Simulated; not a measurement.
# Single-point calculation, with input and output: CF$_{4}$

CF$_{4}$ (molecule in a box, 5 atoms in the cell), computed with DFT PBE+D3(BJ), scalar-relativistic, plane waves, PAW, no spin polarisation.

The structure derives from an entry of the Crystallography Open Database. It belongs to a series of runs on one base structure; here: the molecular layer at its places in the relaxed adsorbed structure.

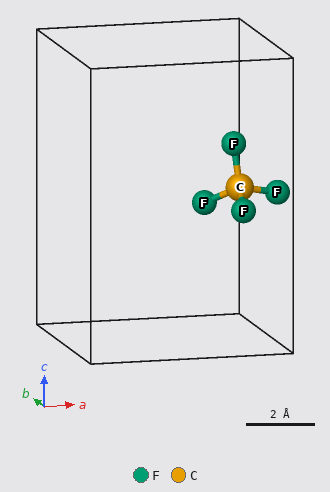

Figure 1. The input geometry (ball-and-stick view of the cell of the calculation, with the vacuum cut short, seen slightly off an axis).

### Input
```yaml
crystal:
  lattice:
    - [6.2014901219, 0.0, 0.0]
    - [0.0, 6.2014901219, 0.0]
    - [0.0, 0.0, 27.5353371166]
  atoms:
    - { symbol: F, position: [-0.2683977897, 0.6386504686, 0.6384301132] }
    - { symbol: C, position: [-0.130340013, 0.5019489445, 0.6594703991] }
    - { symbol: F, position: [-0.1593071054, 0.5055932027, 0.7075818323] }
    - { symbol: F, position: [-0.1651662314, 0.3025808725, 0.6428174946] }
    - { symbol: F, position: [0.0717082517, 0.5617492162, 0.6491578991] }
basis:
  ecutwfc: 420
kpoints:
  mp_grid: { grid: [3, 3, 1] }
hamiltonian:
  xc: pbe
  dispersion: d3bj
scf:
  occupations: { method: gaussian, width: 0.1 }
output:
  forces: true
  eigenvalues: true
  write_density: true
  volumetric_format: npy
efield:
  axis: 3
  dipole_correction: true
  ramp_width: 0.04
```

Command:
```bash
dft run input.yaml --threads 8 --pin off --max-ram 20480MiB --backend cpu --events-out ev --progress --plain --runs-dir out
```

### The program's output
```
Engine: dft, aarch64-unknown-linux-gnu
Pseudopotentials: kind: paw
Pseudopotential: F, paw, valence charge 7, recommended cutoff 420 eV (normal), F.paw
Pseudopotential: C, paw, valence charge 4, recommended cutoff 420 eV (normal), C.paw
Functional definition: PBE
  parameter kappa = 0.804
  parameter beta = 0.06672455060314922
  exchange = pbe_x(kappa = kappa, mu = beta*pi^2/3)
  correlation = pbe_c(beta = beta)
Crystal: 5 atoms, lattice volume = 1058.967 Å³
Basis set: ecut = 420 eV, 20841 PW (Γ), exchange–correlation on 90×90×384 points (8 copies of the dense FFT grid, shifted against one another)
Bands: 21, of which v1, the nominal top of the filled ones, is band 16 counted from 1 (15 counted from 0)
Symmetry: 1 space group operations
Space group: P1 (ITA 1), of the structure as read, at distance tolerance 1.0e-4 Å
k-points: 5 of 9 (time reversal used)
Non-local potential: F, projectors of the file, l = 0: 2, l = 1: 2, l = 2: 1
Non-local potential: C, projectors of the file, l = 0: 2, l = 1: 2, l = 2: 1
PAW form: soft (Blöchl's): semilocal exchange-correlation on the pseudo side does not see the compensation charge
PAW one-centre angular grid: F, 110 points (default); XC on 64 Gauss nodes
PAW one-centre angular grid: C, 110 points (default); XC on 64 Gauss nodes
Initial density: superposition of atomic densities (neutral atoms: chi_scale 0, normalization atom), corrected by the library's trained network
Initial wavefunctions: pseudopotential atomic-orbital guess
Functional: x = pbe(κ = 0.804, μ = 0.2195149727645171), c = pbe(β = 0.06672455060314922)
SCF iter   1: F=—  HF=-3482.754202 eV  |F-HF|=—  |Δ(HF+E_count)|=         —  Δρ=1.00e-3  dr2=5.31e-3  ethr=1.77e-3  p=-0.001 e·Å  D=-2.28e-4 V/Å  ΔV_dip=0.01 eV  dr2_dipole=2.48e-7  V_vac-E_F(+/−)=5.82/5.81 eV  ⟨swp⟩=7.6  Hψ=650  notcnv=0
efield: sawtooth ramp at fractional position 0.1530 (placed from the atoms, in the widest stretch of the axis that holds none; the zero of the levels goes with the place), width 0.0400; the density the first Hamiltonian is built on has a dipole p = -0.001 e·Å; the dipole correction subtracts the counter field D = -2.28e-4 V/Å, which shifts the + side's vacuum level by +0.01 eV against the − side's; the planar-averaged density in the ramp window peaks in size at 9.8e-7 e/Å³
preconditioner: auto → Resta (q_TF=auto, 1.523 Å⁻¹)  ε∞=1.2  [insulator: Δε(μ)=9.408 eV  Ē_g=13.512 eV  σ=0.100 eV  W_gap=1.00  n_scr=68 (ndim 8)  ℏωp=5.6 eV  f_vac=0.903  D(μ)=0.00/eV (n_scr^D=0)  ε∞_Penn≈1.2  vacuum switching on, ρ_ref=1.3e-2 e/Å³]
SCF iter   2: F=—  HF=-3482.754107 eV  |F-HF|=—  |Δ(HF+E_count)|=   9.47e-5  Δρ=4.79e-4  dr2=8.69e-4  ethr=1.66e-5  p=-0.002 e·Å  D=-3.48e-4 V/Å  ΔV_dip=0.01 eV  dr2_dipole=1.73e-9  V_vac-E_F(+/−)=5.77/5.76 eV  ⟨swp⟩=2.0  Hψ=240  notcnv=0  defer=1
SCF iter   3: F=—  HF=-3482.754590 eV  |F-HF|=—  |Δ(HF+E_count)|=   4.83e-4  Δρ=1.89e-4  dr2=1.48e-4  ethr=2.72e-6  p=-0.002 e·Å  D=-3.50e-4 V/Å  ΔV_dip=0.01 eV  dr2_dipole=9.41e-11  V_vac-E_F(+/−)=5.78/5.77 eV  ⟨swp⟩=3.0  Hψ=225  notcnv=0  defer=2
SCF iter   4: F=—  HF=-3482.755095 eV  |F-HF|=—  |Δ(HF+E_count)|=   5.05e-4  Δρ=7.09e-5  dr2=2.60e-5  ethr=4.62e-7  p=-0.002 e·Å  D=-3.33e-4 V/Å  ΔV_dip=0.01 eV  dr2_dipole=6.95e-10  V_vac-E_F(+/−)=5.78/5.77 eV  ⟨swp⟩=2.0  Hψ=174  notcnv=0  defer=2
SCF iter   5: F=—  HF=-3482.755320 eV  |F-HF|=—  |Δ(HF+E_count)|=   2.25e-4  Δρ=1.56e-5  dr2=1.32e-6  ethr=8.12e-8  p=-0.002 e·Å  D=-3.36e-4 V/Å  ΔV_dip=0.01 eV  dr2_dipole=1.00e-11  V_vac-E_F(+/−)=5.79/5.78 eV  ⟨swp⟩=2.2  Hψ=169  notcnv=0  defer=5
SCF iter   6: F=-3482.755340 eV  HF=-3482.755340 eV  |F-HF|=3.00e-7  |Δ(HF+E_count)|=   2.01e-5  Δρ=2.24e-6  dr2=2.06e-8  ethr=3.13e-10  p=-0.002 e·Å  D=-3.35e-4 V/Å  ΔV_dip=0.01 eV  dr2_dipole=1.59e-11  V_vac-E_F(+/−)=5.79/5.78 eV  ⟨swp⟩=16.2  Hψ=729  notcnv=0
SCF 1 converged in 6 iterations: F = -3482.755340 eV  dr2 = 2.06e-8
  greatest PAW one-centre occupation: 0.934 electrons in one spin orbital (limit 2), on the F atom at site 0 (counted from 0), in its partial waves of l = 0
SCF converged after 6 iterations
Free energy (F): -3482.755340 eV
Harris-Foulkes:  -3482.755340 eV  (|F-HF|=3.00e-7)
Internal energy: -3482.755340 eV  (E = F + TS)
E sigma→0 (E₀):  -3482.755340 eV
Fermi energy:    -5.330033 eV
Dipole field:    D = -0.000338 V/Å  (p = -0.001976 e·Å, saw-weighted, corrected)
Work function:   Φ+ = 5.7887 eV   Φ− = 5.7794 eV
Levels:          The Fermi level and band energies are counted from a zero that moves with the ramp; work functions are not
--- Per-component energies (eV) ---
  E_band       = -558.579774
  E_kinetic    = 910.626150
  E_local      = -14012.589840  (includes V_loc(G=0)·N_el)
  E_nonlocal   = 318.325327
  E_hartree    = 6479.061566
  E_xc         = -362.763456
  E_vxc        = -462.928549  (∫ρ·V_xc dr)
  E_paw        = -900.634950  (= ΣΔE_a)
  E_vpaw       = -270.142055  (= ΣTr[D̂ρ^β])
  E_aug_tail   = 0.008187  (compensation charges beyond the density's cutoff)
  E_efield     = 0.000000  (sawtooth field / dipole correction)
  E_vefield    = -0.004020  (∫n·V_field dr)
  E_ewald      = 4085.268730
  E_disp       = -0.057055  (pairwise vdW)
  E_smearing   = -0.000000  (= −TS)
  E_closure    = 0.000000  (closes the sum)
  Σ components = -3482.755340   (vs F -3482.755340, Δ=0.00e0)
--- Forces (eV/Å), atoms counted from 1 ---
  atom   1  F      0.00463155    -0.02299618     0.00194977
  atom   2  C      0.00461911     0.05475202     0.02223407
  atom   3  F     -0.00425117    -0.01360729    -0.01590794
  atom   4  F      0.00717459     0.00646527    -0.00045684
  atom   5  F     -0.01220064    -0.02460529    -0.00786804
  max |Σ_I F_I| component: 4.90e-5 eV/Å
--- Band table (eV; the first three rows and the last of 5) ---
  k-point 0: bands = ["-34.2128", "-31.3264", "-31.3065", "-31.3050", "-17.8570", "-15.4343", "-15.4246", "-15.4153", "-11.7279", "-11.7188", "-11.2088", "-11.1964", "-11.1912", "-9.9881", "-9.9818", "-9.9752", "-0.6862", "0.3015", "0.4805", "0.8953", "0.9688"]
  k-point 1: bands = ["-34.2126", "-31.3267", "-31.3065", "-31.3051", "-17.8531", "-15.4318", "-15.4234", "-15.4162", "-11.7253", "-11.7205", "-11.2194", "-11.2059", "-11.1895", "-9.9881", "-9.9845", "-9.9751", "-0.2095", "0.7187", "0.9158", "1.1274", "1.3222"]
  k-point 2: bands = ["-34.2126", "-31.3263", "-31.3065", "-31.3055", "-17.8528", "-15.4318", "-15.4223", "-15.4166", "-11.7265", "-11.7205", "-11.2152", "-11.2060", "-11.1940", "-9.9885", "-9.9819", "-9.9785", "-0.2098", "0.7191", "0.9158", "1.1258", "1.3213"]
  k-point 4: bands = ["-34.2124", "-31.3266", "-31.3065", "-31.3055", "-17.8490", "-15.4281", "-15.4229", "-15.4173", "-11.7239", "-11.7225", "-11.2172", "-11.2130", "-11.2033", "-9.9874", "-9.9859", "-9.9786", "0.2555", "1.1301", "1.3497", "1.4841", "1.5829"]
```

### Summary

```csv
quantity,value
outcome,converged
electrons treated,32
free energy,−3482.7553 eV
Fermi energy,−5.330 eV
gap on the k-point mesh,9.29 eV
largest force (length of the vector),0.059 eV/Å
hardware,"8 threads of Arm Neoverse V1, 24 GiB of memory available, shared host"
wall time,2.3 s (CPU time 17 s)
peak memory,1.1 GiB
```
